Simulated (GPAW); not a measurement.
**Dielectric function and optical constants of B2W**

Aim: the dielectric function of B2W, and the optical constants that follow from it.

Program: GPAW 26.7.0. Level of theory: DFT, PBE, plane-wave PAW (GPAW data sets), scalar-relativistic, RPA, optical limit. Results are calculated unless marked as measured.

## Step 1: The structure

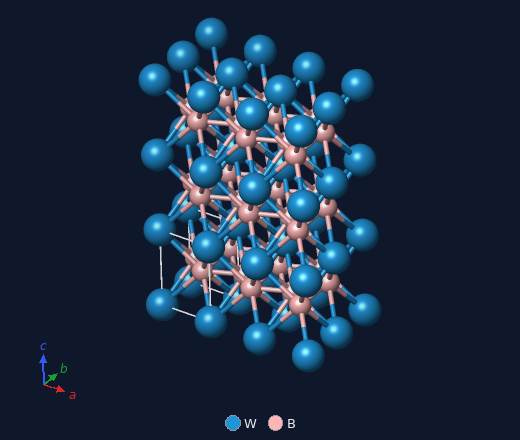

The starting structure, seen slightly off an axis (tungsten blue, boron pink). 3×2×3 cells are drawn. Some periodic images of atoms are drawn too.

Coordinates:

```cif
data_structure
_symmetry_space_group_name_H-M 'P6/mmm'
_symmetry_Int_Tables_number 191
_cell_length_a 3.0200
_cell_length_b 3.0200
_cell_length_c 3.0500
_cell_angle_alpha 90.000
_cell_angle_beta 90.000
_cell_angle_gamma 120.000
_cell_volume 24.09
loop_
_atom_site_label
_atom_site_type_symbol
_atom_site_symmetry_multiplicity
_atom_site_Wyckoff_symbol
_atom_site_fract_x
_atom_site_fract_y
_atom_site_fract_z
_atom_site_occupancy
W1 W 1 a 0.00000 0.00000 0.00000 1
B1 B 2 d 0.66667 0.33333 0.50000 1
```

## Step 2: Ground state

First the ground state: is it a metal or has it a gap?

This step: DFT, PBE, plane-wave PAW (GPAW data sets), scalar-relativistic, ground state (GPAW 26.7.0).

The input, gs.py:

```python
from ase import Atoms
from ase.dft.bandgap import bandgap
from gpaw import GPAW, PW, FermiDirac

atoms = Atoms(['W', 'B', 'B'],
              cell=[[3.02000000, 0.00000000, 0.00000000],
                    [-1.51000000, 2.61539672, 0.00000000],
                    [0.00000000, 0.00000000, 3.05000000]],
              scaled_positions=[[0.00000000, 0.00000000, 0.00000000],
                                [0.66666667, 0.33333333, 0.50000000],
                                [0.33333333, 0.66666667, 0.50000000]],
              pbc=[True, True, True])
atoms.calc = GPAW(mode=PW(400), xc='PBE', kpts={'size': (9, 9, 7), 'gamma': True},
                  occupations=FermiDirac(0.05), maxiter=150, txt='gs.txt')
print('energy (eV)', atoms.get_potential_energy())
print('Fermi level (eV)', atoms.calc.get_fermi_level())
print('valence electrons', atoms.calc.get_number_of_electrons())
print('gap (eV)', bandgap(atoms.calc, output=None)[0])
print('direct gap (eV)', bandgap(atoms.calc, direct=True, output=None)[0])
atoms.calc.write('gs.gpw')
```

Command:

```bash
> OMP_NUM_THREADS=1 python gs.py
```

Numbers of over 12 decimals in the logs are rounded to 6 here.

Output:

```text
__  _  _
 | _ |_)|_||  |
 |__||  | ||/\| - 26.7.0

Versions:
  Python: 3.12.14
  ASE:    3.29.0
  Numpy:  2.5.5
  Scipy:  1.18.1
  Libxc:  7.0.0

Input parameters:
  mode=PW(ecut=400.0),
  kpts=MonkhorstPack(size=(9, 9, 7), gamma=True),
  maxiter=150,
  occupations=Occupations(name='fermi-dirac', width=0.05, fixmagmom=False),
  xc=XC(name='PBE')

Diagonalizing LCAO Hamiltonian
Converting LCAO to pw mode

         B
            B

       W

Atoms  # Å, Bohr magnetons
|   | symbol |         x |        y |        z |    initial magnetic moments |
| 0 |      W |  0.000000 | 0.000000 | 0.000000 | ( 0.0000,  0.0000,  0.0000) |
| 1 |      B |  1.510000 | 0.871799 | 1.525000 | ( 0.0000,  0.0000,  0.0000) |
| 2 |      B | -0.000000 | 1.743598 | 1.525000 | ( 0.0000,  0.0000,  0.0000) |

Unit cell  # Å
| periodic |         x |        y |        z |  lengths |     angles |
|      yes |  3.020000 | 0.000000 | 0.000000 | 3.020000 |  90.000000 |
|      yes | -1.510000 | 2.615397 | 0.000000 | 3.020000 |  90.000000 |
|      yes |  0.000000 | 0.000000 | 3.050000 | 3.050000 | 120.000000 |

Number of symmetries: 24
Symmetry operations  # r_c * U_cc + t_c -> r_c
|    | kind |            matrix            |
|  0 |  σ   |  1, 1, 0,  0,-1, 0,  0, 0, 1 |
|  1 |  C2  |  1, 1, 0,  0,-1, 0,  0, 0,-1 |
|  2 |  C6  |  1, 1, 0, -1, 0, 0,  0, 0, 1 |
|  3 |  S6  |  1, 1, 0, -1, 0, 0,  0, 0,-1 |
|  4 |  E   |  1, 0, 0,  0, 1, 0,  0, 0, 1 |
|  5 |  σ   |  1, 0, 0,  0, 1, 0,  0, 0,-1 |
|  6 |  σ   |  1, 0, 0, -1,-1, 0,  0, 0, 1 |
|  7 |  C2  |  1, 0, 0, -1,-1, 0,  0, 0,-1 |
|  8 |  σ   |  0, 1, 0,  1, 0, 0,  0, 0, 1 |
|  9 |  C2  |  0, 1, 0,  1, 0, 0,  0, 0,-1 |
| 10 |  C3  |  0, 1, 0, -1,-1, 0,  0, 0, 1 |
| 11 |  S3  |  0, 1, 0, -1,-1, 0,  0, 0,-1 |
| 12 |  C6  |  0,-1, 0,  1, 1, 0,  0, 0, 1 |
| 13 |  S6  |  0,-1, 0,  1, 1, 0,  0, 0,-1 |
| 14 |  σ   |  0,-1, 0, -1, 0, 0,  0, 0, 1 |
| 15 |  C2  |  0,-1, 0, -1, 0, 0,  0, 0,-1 |
| 16 |  σ   | -1, 0, 0,  1, 1, 0,  0, 0, 1 |
| 17 |  C2  | -1, 0, 0,  1, 1, 0,  0, 0,-1 |
| 18 |  C2  | -1, 0, 0,  0,-1, 0,  0, 0, 1 |
| 19 |  i   | -1, 0, 0,  0,-1, 0,  0, 0,-1 |
| 20 |  C3  | -1,-1, 0,  1, 0, 0,  0, 0, 1 |
| 21 |  S3  | -1,-1, 0,  1, 0, 0,  0, 0,-1 |
| 22 |  σ   | -1,-1, 0,  0, 1, 0,  0, 0, 1 |
| 23 |  C2  | -1,-1, 0,  0, 1, 0,  0, 0,-1 |

BZ-sampling:
  Number of BZ points: 567
  Number of IBZ points: 48

  Monkhorst-Pack size: [9, 9, 7]
  Monkhorst-Pack shift: [0, 0, 0]

K-points  # in reciprocal-cell coordinates
|     |                                coordinates |     weight |
|   0 | (  0.00000000,   0.00000000,   0.00000000) | 0.00176367 |
|   1 | (  0.00000000,   0.00000000,   0.14285714) | 0.00352734 |
|   2 | (  0.00000000,   0.00000000,   0.28571429) | 0.00352734 |
|   3 | (  0.00000000,   0.00000000,   0.42857143) | 0.00352734 |
|   4 | (  0.11111111,   0.00000000,   0.00000000) | 0.01058201 |
|   5 | (  0.11111111,   0.00000000,   0.14285714) | 0.02116402 |
|   6 | (  0.11111111,   0.00000000,   0.28571429) | 0.02116402 |
|   7 | (  0.11111111,   0.00000000,   0.42857143) | 0.02116402 |
|   8 | (  0.22222222,  -0.11111111,   0.00000000) | 0.01058201 |
|   9 | (  0.22222222,  -0.11111111,   0.14285714) | 0.02116402 |
| ... |                                            |            |
|  47 | (  0.44444444,   0.44444444,   0.42857143) | 0.02116402 |

Plane wave coefficients: 453
Cutoff: 400.0 eV

Spin-components: 1 (collinear spins)
Bands:           16
Projectors:      16
Spin-degeneracy: 2
Datatype:        complex128

Parallelization:
  kpt:    1
  domain: 1
  band:   1

Density:
  Valence electrons: 20.0
  Components: 1
  Grid points: [14 14 15]
  Charge: 0.0  # |e|

Potential:
  Grid points: [14 14 15]

species:
  W:
    name:    Tungsten
    id:
    Z:       74.0
    valence: 14
    core:    60
    charge:  0.0  # [|e|]
    compensation charges:
      type: gauss
      rc: 0.40  # [Å]
      lmax: 2
    cutoffs:
      filter: 2.36  # [Å]
      core: 3.02  # [Å]
    projectors
    | kind |    occ | energy [eV] | rcut [Å] |
    |   5s |  2.000 |     -78.830 |    1.344 |
    |   6s |  2.000 |      -5.697 |    1.344 |
    |   5p |  6.000 |     -43.233 |    1.355 |
    |   6p |  0.000 |      -1.367 |    1.355 |
    |   5d |  4.000 |      -4.494 |    1.228 |
    |    d |        |      22.717 |    1.228 |

    Using partial waves for W as LCAO basis

  B:
    name:    Boron
    id:
    Z:       5.0
    valence: 3
    core:    2
    charge:  0.0  # [|e|]
    compensation charges:
      type: gauss
      rc: 0.20  # [Å]
      lmax: 2
    cutoffs:
      filter: 1.14  # [Å]
      core: 1.38  # [Å]
    projectors
    | kind |    occ | energy [eV] | rcut [Å] |
    |   2s |  2.000 |      -9.443 |    0.635 |
    |   2p |  1.000 |      -3.606 |    0.635 |
    |    s |        |      17.768 |    0.635 |
    |    p |        |      23.605 |    0.635 |
    |    d |        |       0.000 |    0.635 |

    Using partial waves for B as LCAO basis

Reference energy: -440110.650790  # eV

eigensolver:
  PPCG
  Converge bands: occupied
  niter=2

density mixing:
  MSR1-Mixer
  Pratt-step length: 0.05
  Maximum mixing coefficient: 0.75
  Old densities: 10
  SVD Regularization: 0.005
  Good broyden scale: 1.0
  Trust region scale: 1.0
  Backstep threshold: 4.0
  History deletion threshold: 6.0
  Fourier metric: weight=20.0, sigma=0.015

occupation numbers:
  Fermi-Dirac:
    width: 0.0500  # eV

poisson solver:
  ecut: 3200.0  # eV

xc functional:
  name: PBE with 2 nearest neighbor stencil

convergence criteria:
- Maximum [total energy] change in last 3 cyles: 0.0005 eV / valence electron
- Maximum integral of absolute [dens]ity change: 0.0001 electrons / valence electron
- Maximum integral of absolute [eigenst]ate change: 4e-08 eV^2 / valence electron
maximum number of iterations: 150

SCF iterations
|iter     |      energy | eigst |  dens |
|iter:   1||  -26.500073 | +0.28 |       |
|iter:   2||  -26.010224 | -1.98 | -0.94 |
|iter:   3||  -24.837956 | -0.67 | -1.01 |
|iter:   4||  -24.848508 | -2.81 | -1.82 |
|iter:   5||  -24.860283 | -3.50 | -2.09 |
|iter:   6||  -24.860502 | -5.27 | -3.06 |
|iter:   7||  -24.860524c| -6.04 | -3.58 |
|iter:   8||  -24.860524c| -8.05c| -4.49c|

Converged in 8 steps
SCF loop duration: 4.495 s (0.562 s/step)
Energy contributions relative to reference atoms: (reference = -440110.650790)

Energy contributions:
  Kinetic:          41.032619
  Coulomb:         -34.098143
  Zero:             -0.007270
  External:          0.000000
  Xc:              -31.783425
  Entropy:          -0.008610
  Spinorbit:         0.000000
  ----------------------------
  Free energy:     -24.864829
  Extrapolated:    -24.860524

dipole moment: (-5.593713, -9.688595, -11.298559)  # |e|*Ang

Fermi level: 17.236
Eigenvalues  # (at kpt = [0.000, 0.000, 0.000])
| band index |      eig [eV] | occ [0-2] |
|          0 |       -57.760 |     2.000 |
|          1 |       -22.381 |     2.000 |
|          2 |       -22.104 |     2.000 |
|          3 |       -22.104 |     2.000 |
|          4 |         0.411 |     2.000 |
|          5 |        10.898 |     2.000 |
|          6 |        10.898 |     2.000 |
|          7 |        11.000 |     2.000 |
|          8 |        13.418 |     2.000 |
|          9 |        17.589 |     0.002 |
|         10 |        17.589 |     0.002 |
|         11 |        20.556 |     0.000 |
|         12 |        20.556 |     0.000 |
|         13 |        20.656 |     0.000 |
|         14 |        20.656 |     0.000 |
|         15 |        20.886 |     0.000 |

No gap
No difference between direct/indirect transitions

--- standard output ---
energy (eV) -24.860524
Fermi level (eV) 17.235627
valence electrons 20.0
gap (eV) 0.0
direct gap (eV) 0.0
```

Wall time 6.2 s (1 thread of Arm Neoverse V2, shared host); peak memory 0.13 GiB.

Numbers from this step:

| Property | Result |
| --- | --- |
| energy | -24.86 eV |
| Fermi energy | 17.24 eV |
| electrons | 20 |

There are states at the Fermi level within the smearing, so the occupations stay smeared and the carriers get a Drude term.

## Step 3: Bands for the response

The response needs many more empty bands than the density does.

This step: DFT, PBE, plane-wave PAW (GPAW data sets), scalar-relativistic, bands at fixed density (GPAW 26.7.0).

The input, nscf.py:

```python
from ase.dft.bandgap import bandgap
from gpaw import GPAW, FermiDirac

calc = GPAW('gs.gpw').fixed_density(kpts={'size': (18, 18, 18), 'gamma': True}, nbands=29, convergence={'bands': 23},
                                    occupations=FermiDirac(0.05), txt='nscf.txt')
print('gap (eV)', bandgap(calc, output=None)[0])
print('direct gap (eV)', bandgap(calc, direct=True, output=None)[0])
calc.write('full.gpw', mode='all')
```

Command:

```bash
> OMP_NUM_THREADS=1 python nscf.py
```

Output:

```text
Diagonalizing LCAO Hamiltonian
Converting LCAO to pw mode
convergence criteria:
- Maximum integral of absolute [eigenst]ate change: 4e-08 eV^2 / valence electron
maximum number of iterations: 150

SCF iterations
|iter     |      energy | eigst |  dens |
|iter:   1||             | +1.93 |       |
|iter:   2||             | +0.09 |       |
|iter:   3||             | -1.75 |       |
|iter:   4||             | -3.52 |       |
|iter:   5||             | -5.35 |       |
|iter:   6||             | -7.09 |       |
|iter:   7||             | -8.01c|       |
SCF steps: 7
  __  _  _
 | _ |_)|_||  |
 |__||  | ||/\| - 26.7.0

Versions:
  Python: 3.12.14
  ASE:    3.29.0
  Numpy:  2.5.5
  Scipy:  1.18.1
  Libxc:  7.0.0

Input parameters:
  mode=PW(ecut=400.0),
  convergence={'bands': 23},
  gpts=array([14, 14, 15]),
  kpts=MonkhorstPack(size=(18, 18, 18), gamma=True),
  maxiter=150,
  nbands=29,
  occupations=Occupations(name='fermi-dirac', width=0.05, fixmagmom=False),
  parallel={},
  xc=XC(name='PBE')

--- standard output ---
gap (eV) 0.0
direct gap (eV) 0.0
```

Wall time 53 s (1 thread); peak memory 0.25 GiB.

## Step 4: Dielectric function, RPA

Transitions between filled and empty bands, summed over the zone, give the optical response, so mesh, band count and broadening shape it.

The induced potential is part of this response.

This step: DFT, PBE, plane-wave PAW (GPAW data sets), scalar-relativistic, RPA, optical limit (GPAW 26.7.0).

The input, df.py:

```python
from gpaw.response.df import DielectricFunction

df = DielectricFunction('full.gpw', frequencies={'type': 'nonlinear', 'domega0': 0.03, 'omega2': 8},
                        ecut=50,
                        eta=0.05,
                        nbands=23,
                        rate=0.05,
                        txt='df.txt')
for direction in ['x', 'z']:
    df.get_dielectric_function(xc='RPA', direction=direction, filename=f'df_{direction}.csv')
```

Command:

```bash
> OMP_NUM_THREADS=1 python df.py
```

Output:

```text
Using integrator: PointIntegrator
NonLinearFrequencyDescriptor(from 0.000 to 105.287 eV, 545 points)
Nonperiodic BCs:  [False False False]
Using integrator: PointIntegrator
NonLinearFrequencyDescriptor(from 0.000 to 105.287 eV, 545 points)
Nonperiodic BCs:  [False False False]
Using integrator: PointIntegrator

Calculating chi0 body with:
    Ground state adapter containing:
    Number of spins: 1
    Number of kpoints: 5832
    Number of irreducible kpoints: 370
    Number of completely occupied states: 9
    Number of partially occupied states: 13

    Linear response parametrization:
    q_c: [0.0, 0.0, 0.0]
    Number of frequency points: 545
    Planewave cutoff: 50.0
    Number of bands: 23
    Number of planewaves: 21
    Broadening (eta): 0.05

Integrating chi0 body.

Symmetries of q_c:
    Direct symmetries (Uq -> q): 24
    Indirect symmetries (TUq -> q): 0
In total 24 allowed symmetries.

370 groups of equivalent kpoints. 93.655693% reduction.

Integral kind: spectral function

Calculating chi0 optical extensions with:
    Ground state adapter containing:
    Number of spins: 1
    Number of kpoints: 5832
    Number of irreducible kpoints: 370
    Number of completely occupied states: 9
    Number of partially occupied states: 13

    Linear response parametrization:
    Number of frequency points: 545
    Planewave cutoff: 50.0
    Number of bands: 23
    Number of planewaves: 21
    Broadening (eta): 0.05
Integrating chi0 head and wings.

Symmetries of q_c:
    Direct symmetries (Uq -> q): 24
    Indirect symmetries (TUq -> q): 0
In total 24 allowed symmetries.

370 groups of equivalent kpoints. 93.655693% reduction.

Integral kind: spectral function wings

Calculating drude chi0 with:
    Number of frequency points:545
    Plasma frequency decay rate: 0.05 eV

    Ground state adapter containing:
    Number of spins: 1
    Number of kpoints: 5832
    Number of irreducible kpoints: 370
    Number of completely occupied states: 9
    Number of partially occupied states: 13

Symmetries of q_c:
    Direct symmetries (Uq -> q): 24
    Indirect symmetries (TUq -> q): 0
In total 24 allowed symmetries.

370 groups of equivalent kpoints. 93.655693% reduction.

Integral kind: intraband
Plasma frequency:
[[ 7.74-0.j  0.  +0.j  0.  +0.j]
 [ 0.  +0.j  7.74-0.j  0.  +0.j]
 [ 0.  +0.j  0.  +0.j 10.12-0.j]]
```

Run time: 14 s. Hardware: 1 thread; peak memory 0.24 GiB.

Some rows of df_x.csv (energy; Re and Im without local fields; Re and Im with them):

```text
0.000000, 24990.662130, -0.000000, 24989.085649, -0.000000
0.555532, -144.144575, 119.467529, -144.582544, 118.872073
1.143969, -37.794162, 38.004987, -37.890668, 37.994200
1.768324, -17.362327, 30.093930, -17.509192, 30.024792
2.431988, -15.487083, 19.432908, -15.581155, 19.169011
3.138794, -6.806302, 9.646341, -6.892337, 9.307135
3.893091, -5.112910, 4.697238, -5.137784, 4.677112
4.699832, -0.359516, 3.874318, -0.400706, 3.843732
5.564682, 3.634268, 3.006235, 3.611283, 3.002156
6.494155, 4.272403, 8.103371, 4.202501, 8.069886
7.495775, 4.111598, 9.464666, 4.054057, 9.414970
8.578281, 2.803216, 8.664419, 2.809743, 8.663345
9.751884, -0.346738, 8.478283, -0.369255, 8.465534
11.028587, -3.449038, 7.505355, -3.549310, 7.402624
12.422601, -3.348667, 4.595123, -3.353376, 4.555197
13.950874, -2.696350, 3.005938, -2.730430, 2.956114
15.633783, -2.223389, 2.064565, -2.225102, 2.041115
17.496047, -1.719052, 1.095022, -1.753613, 1.094952
19.567954, -0.870334, 0.823992, -0.929757, 0.835933
21.887015, -0.518464, 0.520557, -0.608225, 0.493176
24.500258, -0.279647, 0.406448, -0.319045, 0.370844
```

The Im ε has structure finer than the step of the table below, so its rows give means over 2 eV, whole bins alone (the curve runs from 0.305 to 25.0 eV). Peaks (eV: height): E ∥ x 0.7: 125; E ∥ z 1.4: 53.2, 1.8: 45.4, 2.2: 30.9.

Sum at mesh points, not converged in k. The Im ε by photon energy; means over each step:

```tsv
photon energy (eV)	E ∥ x	E ∥ z
2	25.1	31.3
4	5.86	6.67
6	5.37	5.92
8	9.77	6.91
10	8.91	6.31
12	5.35	6.54
14	2.87	2.70
16	1.76	1.44
18	1.01	0.974
20	0.756	0.678
22	0.496	0.554
```

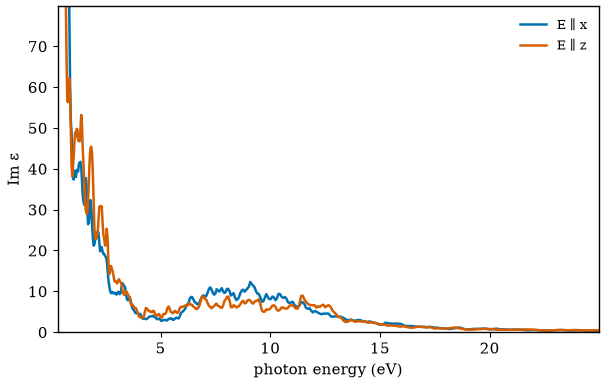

Im ε, plotted against photon energy. Below 1 eV the curve runs off the scale.

[end of part 1 of 2]

[Machine, clock and banner lines and Python warnings are left out of the logs.]

[Logs are printed without paths, hosts, clocks, repeated set-up lines and the standing remarks that a program may print on its own settings, such as how far it seeks lower states.]

[Hosts, paths, dates, database ids (printed as entryN), source tags and the programs' standing remarks are cut or masked in the printed files.]
